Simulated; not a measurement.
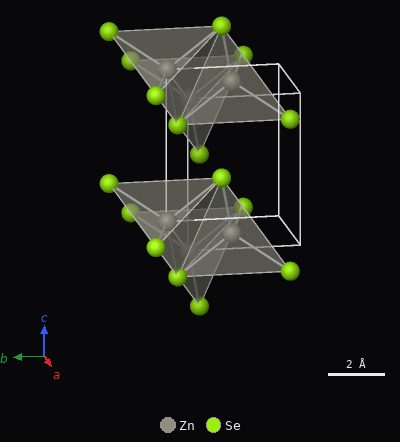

**Figure 1.** The input geometry (polyhedral view of the cell of the calculation, seen at an oblique angle; polyhedra are completed across the faces of the cell). An atom can appear more than once, as a periodic image.

## Single-point calculation of ZnSe

- system: ZnSe (P2₁/m, 4 atoms in the cell)
- method: DFT PBEsol, scalar-relativistic, plane waves, PAW, PAW set soft_1, no spin polarisation

The structure derives from a Materials Project entry. Figures and captions count atoms from 1; the log counts them from 0 in places.

## Input
```yaml
crystal:
  lattice:
    - [4.1267681125, 0.0, 0.0]
    - [0.0, 4.1267681125, 0.0]
    - [0.0, 0.0, 5.666855727]
  atoms:
    - { symbol: Zn, position: [0.0, -0.0111025138, 0.0] }
    - { symbol: Zn, position: [0.5, 0.5111025138, 0.0] }
    - { symbol: Se, position: [0.0, 0.506795261, 0.2681677028] }
    - { symbol: Se, position: [0.5, -0.006795261, 0.7318322972] }
basis:
  ecutwfc: 520.0
kpoints:
  mp_grid: { grid: [8, 8, 6] }
hamiltonian:
  xc: pbesol
  pseudopotentials: { kind: paw, paw: { folder: soft_1 } }
scf:
  occupations: { method: gaussian, width: 0.05 }
output:
  forces: true
  stress: true
  eigenvalues: true
  write_density: true
  write_potential: true
  elf: true
  volumetric_format: npy
```

Hardware: 2 threads of Arm Neoverse N1, 98 GiB of memory available, shared host.

Launch command:
```bash
dft run input.yaml --threads 2 --pin off --max-ram 4096MiB --backend cpu --events-out ev --progress --plain --runs-dir out
```

## Output
```
Warning: [file] the record states the generating functional pbe (its physics header spells it `PBE`), which answers neither for hamiltonian.xc's functional nor for the pbesol family's — results may be inconsistent (PPs are generated against a specific XC)
Warning: [file] the record states the generating functional pbe (its physics header spells it `PBE`), which answers neither for hamiltonian.xc's functional nor for the pbesol family's — results may be inconsistent (PPs are generated against a specific XC)
Engine: dft, aarch64-unknown-linux-gnu
Pseudopotentials: kind: paw
Pseudopotential: Zn, paw, valence charge 12, recommended cutoff 420 eV (normal), [file]
Pseudopotential: Se, paw, valence charge 16, recommended cutoff 420 eV (normal), [file]
Functional definition: PBEsol
  exchange = pbesol_x
  correlation = pbesol_c
Crystal: 4 atoms, lattice volume = 96.508 Å³
Basis set: ecut = 520 eV, 2589 PW (Γ), exchange–correlation on 64×64×90 points (8 copies of the dense FFT grid, shifted against one another)
Bands: 34, of which v1, the nominal top of the filled ones, is band 28 counted from 1 (27 counted from 0)
Symmetry: 4 space group operations
Space group: P21/m (ITA 11), of the structure as read, at distance tolerance 4.6e-5 Å
k-points: 130 of 384
Non-local potential: Zn, projectors of the file, l = 0: 2, l = 1: 2, l = 2: 3, l = 3: 1
Non-local potential: Se, projectors of the file, l = 0: 2, l = 1: 2, l = 2: 3, l = 3: 1
PAW form: soft (Blöchl's): semilocal exchange-correlation on the pseudo side does not see the compensation charge
PAW frozen core: Zn, regenerated for the run's functional, and the local potential with it (the file was generated under x = pbe(κ = 0.804, μ = 0.2195149727645171), c = pbe(β = 0.06672455060314922))
PAW frozen core: Se, regenerated for the run's functional, and the local potential with it (the file was generated under x = pbe(κ = 0.804, μ = 0.2195149727645171), c = pbe(β = 0.06672455060314922))
PAW one-centre angular grid: Zn, 590 points (default); XC on 64 Gauss nodes
PAW one-centre angular grid: Se, 590 points (default); XC on 64 Gauss nodes
Initial density: superposition of atomic densities (chi_scale 0.1, normalization cell, long waves kept (reshape's long-wave potential 0.13 eV rms))
Initial wavefunctions: pseudopotential atomic-orbital guess
Functional: x = pbesol(κ = 0.804, μ = 0.12345679012345678), c = pbesol(β = 0.046)
SCF iter   1: F=—  HF=-17413.424469 eV  |F-HF|=—  |Δ(HF+E_count)|=         —  Δρ=6.35e-2  dr2=4.39e0  ethr=3.10e-3  ⟨swp⟩=6.5  Hψ=19881  notcnv=0
preconditioner: auto → Resta (q_TF=auto, 2.492 Å⁻¹)  ε∞=4.7  [insulator: Δε(μ)=0.802 eV  Ē_g=11.721 eV  σ=0.050 eV  W_gap=1.00  n_scr=28 (ndim 8)  ℏωp=22.7 eV  f_vac=0.109  D(μ)=0.00/eV (n_scr^D=0)  ε∞_Penn≈4.7]
SCF iter   2: F=—  HF=-17412.348425 eV  |F-HF|=—  |Δ(HF+E_count)|=    1.08e0  Δρ=1.65e-2  dr2=3.79e-1  ethr=3.10e-3  ⟨swp⟩=3.0  Hψ=8541  notcnv=0  defer=223
SCF iter   3: F=—  HF=-17412.190051 eV  |F-HF|=—  |Δ(HF+E_count)|=   1.58e-1  Δρ=1.20e-2  dr2=1.26e-1  ethr=6.77e-4  ⟨swp⟩=2.0  Hψ=7827  notcnv=0  defer=223
SCF iter   4: F=—  HF=-17412.165339 eV  |F-HF|=—  |Δ(HF+E_count)|=   2.47e-2  Δρ=5.11e-3  dr2=1.80e-2  ethr=2.26e-4  ⟨swp⟩=2.4  Hψ=7231  notcnv=0  defer=223
SCF iter   5: F=—  HF=-17412.170760 eV  |F-HF|=—  |Δ(HF+E_count)|=   5.42e-3  Δρ=9.19e-4  dr2=1.13e-3  ethr=3.21e-5  ⟨swp⟩=2.0  Hψ=7831  notcnv=0  defer=225
SCF iter   6: F=—  HF=-17412.170144 eV  |F-HF|=—  |Δ(HF+E_count)|=   6.16e-4  Δρ=5.54e-4  dr2=2.61e-4  ethr=2.01e-6  ⟨swp⟩=2.0  Hψ=7835  notcnv=0  defer=225
SCF iter   7: F=—  HF=-17412.170315 eV  |F-HF|=—  |Δ(HF+E_count)|=   1.70e-4  Δρ=2.65e-4  dr2=7.38e-5  ethr=4.66e-7  ⟨swp⟩=2.0  Hψ=7835  notcnv=0  defer=225
SCF iter   8: F=—  HF=-17412.170385 eV  |F-HF|=—  |Δ(HF+E_count)|=   7.02e-5  Δρ=4.52e-5  dr2=2.26e-6  ethr=1.32e-7  ⟨swp⟩=2.0  Hψ=6536  notcnv=0  defer=225
SCF iter   9: F=—  HF=-17412.170389 eV  |F-HF|=—  |Δ(HF+E_count)|=   4.57e-6  Δρ=1.93e-5  dr2=2.06e-7  ethr=4.04e-9  ⟨swp⟩=2.0  Hψ=6535  notcnv=0  defer=225
SCF iter  10: F=-17412.170390 eV  HF=-17412.170390 eV  |F-HF|=1.07e-8  |Δ(HF+E_count)|=   8.86e-8  Δρ=2.19e-6  dr2=5.55e-9  ethr=1.79e-10  ⟨swp⟩=15.1  Hψ=38470  notcnv=0
SCF 1 converged in 10 iterations: F = -17412.170390 eV  dr2 = 5.55e-9
  greatest PAW one-centre occupation: 1.000 electrons in one spin orbital (limit 2), on the Se atom at site 3 (counted from 0), in its partial waves of l = 2
```

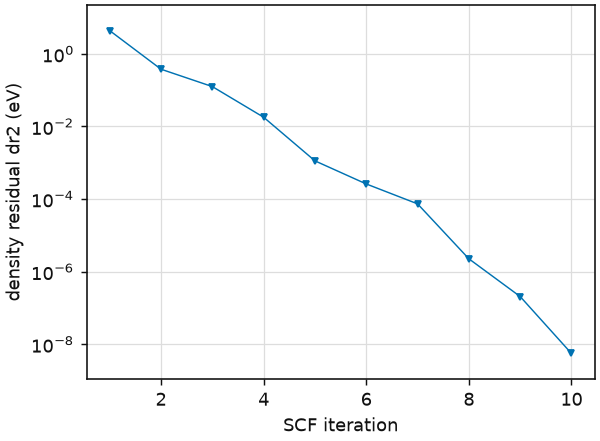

**Figure 2.** Convergence of the self-consistent field: density residual dr2 against the SCF iteration. The residual falls at every step.

```
SCF converged after 10 iterations
Free energy (F): -17412.170390 eV
Harris-Foulkes:  -17412.170390 eV  (|F-HF|=1.07e-8)
Internal energy: -17412.170390 eV  (E = F + TS)
E sigma→0 (E₀):  -17412.170390 eV
Fermi energy:    6.472453 eV
--- Per-component energies (eV) ---
  E_band       = -825.098776
  E_kinetic    = 511.887960
  E_local      = -10207.070355  (includes V_loc(G=0)·N_el)
  E_nonlocal   = 940.824496
  E_hartree    = 4715.846813
  E_xc         = -322.165209
  E_vxc        = -280.093804  (∫ρ·V_xc dr)
  E_paw        = -7895.095463  (= ΣΔE_a)
  E_vpaw       = -1222.340319  (= ΣTr[D̂ρ^β])
  E_aug_tail   = 0.000174  (compensation charges beyond the density's cutoff)
  E_ewald      = -5160.010422
  E_core_change = 3.611615  (= ΣΔE_core)
  E_smearing   = -0.000000  (= −TS)
  E_closure    = -0.000000  (closes the sum)
  Σ components = -17412.170390   (vs F -17412.170390, Δ=0.00e0)
--- Forces (eV/Å), atoms counted from 1 ---
  atom   1  Zn     0.00000000     0.29751088    -0.03047958
  atom   2  Zn     0.00000000    -0.29751088     0.03047958
  atom   3  Se     0.00000000    -0.20396970    -0.64574094
  atom   4  Se     0.00000000     0.20396970     0.64574094
  max |Σ_I F_I| component: 0.00e0 eV/Å
--- Stress (GPa, compression-positive) ---
       -4.044042       0.000000       0.000000
        0.000000      -3.840720      -0.963705
        0.000000      -0.963705      -3.630795
  P = ⅓ Tr σ = -3.8385 GPa (-38.385 kbar)
--- Band table (eV; the first three rows and the last of 130) ---
  k-point 0: bands = ["-41.1693", "-41.1692", "-41.1678", "-41.1676", "-41.1650", "-41.1650", "-41.1609", "-41.1609", "-41.1590", "-41.1589", "-7.3302", "-6.2961", "-1.1319", "-1.1188", "-1.0203", "-1.0178", "-0.9514", "-0.6484", "-0.6439", "-0.5363", "-0.4733", "-0.2687", "1.3861", "3.4019", "3.4179", "5.5575", "5.6686", "5.6941", "7.2508", "7.4009", "8.4864", "11.1403", "11.1543", "11.4865"]
  k-point 1: bands = ["-41.1693", "-41.1692", "-41.1678", "-41.1676", "-41.1650", "-41.1650", "-41.1609", "-41.1609", "-41.1590", "-41.1589", "-7.2817", "-6.3617", "-1.1255", "-1.1188", "-1.0235", "-1.0210", "-0.9707", "-0.6477", "-0.6434", "-0.5353", "-0.4733", "-0.2687", "1.4815", "3.4667", "3.4828", "5.1559", "5.5338", "5.5416", "7.4424", "7.7697", "8.7000", "11.1345", "11.3306", "11.4031"]
  k-point 2: bands = ["-41.1693", "-41.1692", "-41.1678", "-41.1676", "-41.1650", "-41.1650", "-41.1609", "-41.1609", "-41.1590", "-41.1589", "-7.1570", "-6.5199", "-1.1187", "-1.1069", "-1.0298", "-1.0272", "-1.0122", "-0.6463", "-0.6426", "-0.5334", "-0.4733", "-0.2687", "1.6904", "3.6192", "3.6362", "4.5514", "5.2654", "5.2731", "7.5355", "8.5733", "9.2108", "10.7201", "11.7201", "11.7551"]
  k-point 129: bands = ["-41.1692", "-41.1692", "-41.1678", "-41.1678", "-41.1649", "-41.1649", "-41.1607", "-41.1607", "-41.1590", "-41.1590", "-6.3414", "-6.3414", "-1.1508", "-1.1508", "-0.7572", "-0.7572", "-0.6398", "-0.6398", "-0.6329", "-0.6329", "-0.5479", "-0.5479", "1.5953", "1.5953", "2.9340", "2.9340", "3.1083", "3.1083", "10.3636", "10.3636", "10.5119", "10.5119", "13.7730", "13.7730"]
```

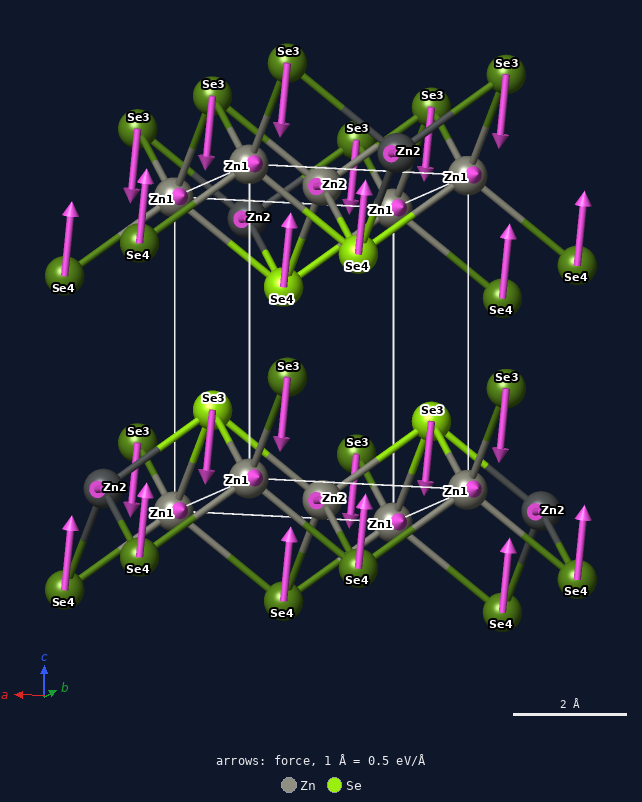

**Figure 3.** Forces on the atoms as pink arrows (ball-and-stick view of the cell of the calculation, seen at an oblique angle; neighbours outside the cell are drawn fainter; atoms are numbered from 1 in the order of the input). The largest act on Se3, Se4 (0.68 eV/Å); Zn1, Zn2 (0.30 eV/Å). The geometry is not a stationary point of this energy.

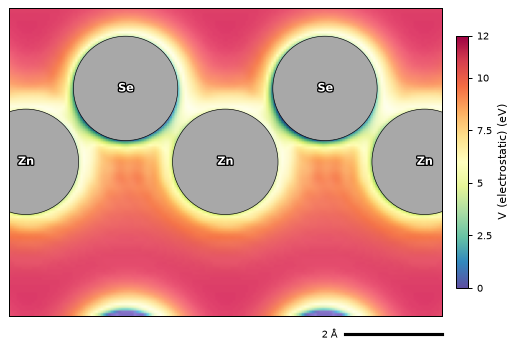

**Figure 4.** Electrostatic potential (local pseudopotential plus Hartree) felt by an electron on the (100) plane of the conventional cell. Grey discs, where drawn, cover atomic cores. Atoms in the plane: Zn and Se. Outside the cores the potential energy rises away from the atoms and is highest about 2.4 Å from the nearest atoms; outside the discs it spans about 10 eV, and its zero is arbitrary. Core electrons are frozen (PAW), so the fields are smoothed inside the atomic spheres.

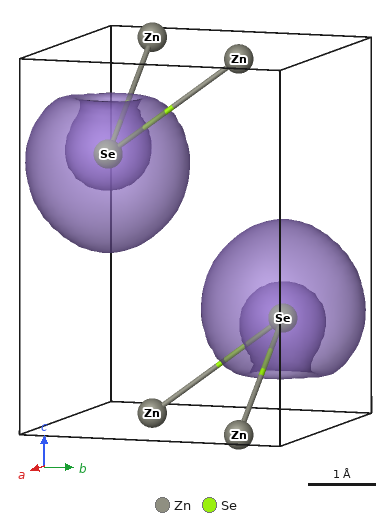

**Figure 5.** Isosurface of the ELF at 0.7 (purple), seen slightly off an axis. Only the valence region is drawn (cores and ρ < 0.01 e/Å³ removed). Sticks mark near contacts. The outline is the cell set on symmetry axes. Along the contacts the grid gives the following. Zn–Se (2.50 Å): the ELF is about 0.55 at the midpoint. Zn–Se (2.56 Å): the ELF is about 0.55 at the midpoint.

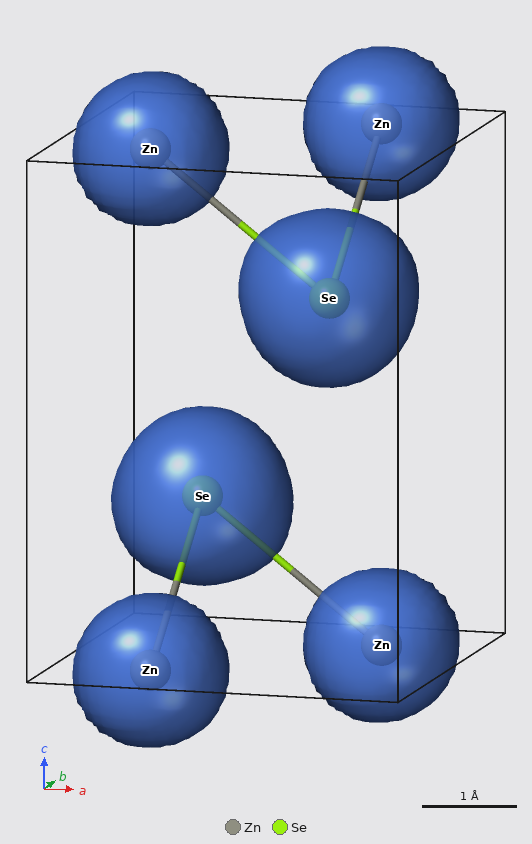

**Figure 6.** Isosurface of the valence charge density (pseudo) at 0.6 e/Å³ (blue), seen slightly off an axis. Sticks mark near contacts. The outline is the cell set on symmetry axes. At this value the density breaks into separate islands; it holds about 75 % of the electrons treated as valence. It is pinched off along the Zn–Se (2.50 Å), Zn–Se (2.56 Å) and Zn–Se (2.62 Å) contacts. On the grid the lowest density along these lines, outside the cores, is 0.39 e/Å³ (Zn–Se, 2.50 Å), 0.35 e/Å³ (Zn–Se, 2.56 Å) and 0.32 e/Å³ (Zn–Se, 2.62 Å).

## Results in brief

| quantity | value |
| --- | --- |
| outcome | converged |
| space group (tolerance 0.01 Å) | P2₁/m (11) |
| electrons treated | 56 |
| free energy | −17412.1704 eV |
| Fermi energy | 6.472 eV |
| gap on the k-point mesh | 1.56 eV |
| pressure | −3.84 GPa |
| largest force (length of the vector) | 0.677 eV/Å |
| wall time | 51 s (CPU time 1.7 min) |
| peak memory | 0.66 GiB |

The program warns: the PAW datasets were made with another functional.
